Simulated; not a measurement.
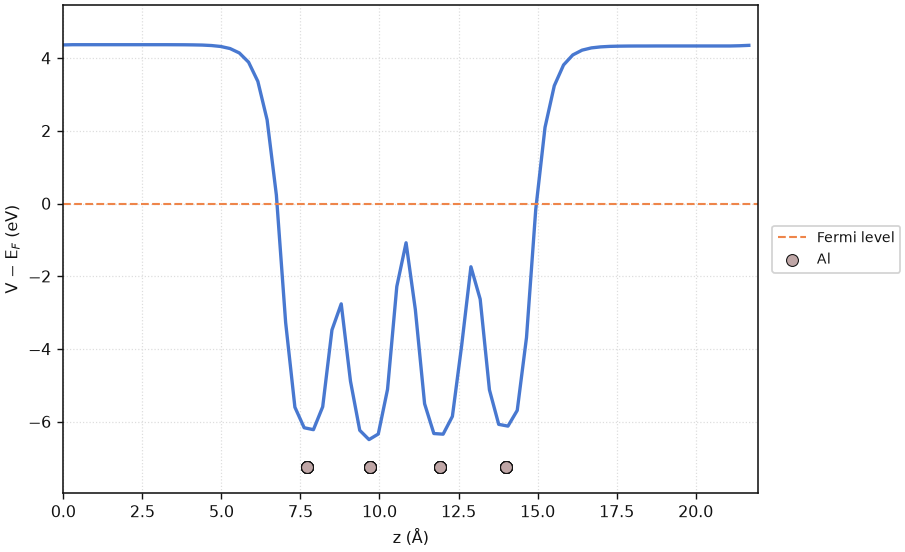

Plane-averaged electrostatic potential energy of an electron across the slab; circles at the bottom mark the heights of the atoms (positions after relaxation).

Structure: a (100) slab cut from Al (Fm-3m), 36 atoms in the cell.

DFT PBE+D3(BJ), scalar-relativistic, plane waves, PAW, no spin polarisation, 3×3×1 k mesh, 420 eV cutoff.

### Read off the work function of each face.

The work function is 4.34 eV on the top face and 4.37 eV on the bottom face. The two vacuum levels nearly agree, so the slab has next to no dipole along its normal.

### How thick are slab and vacuum?

The outermost atoms are 6.3 Å apart, which leaves 15.7 Å of vacuum in a cell 22.0 Å high.

Time and hardware: a run of the PBE+D3(BJ) relaxation behind this needed 46 s on 4 threads of Intel Xeon Platinum 8488C (Sapphire Rapids). Shared host; development build.
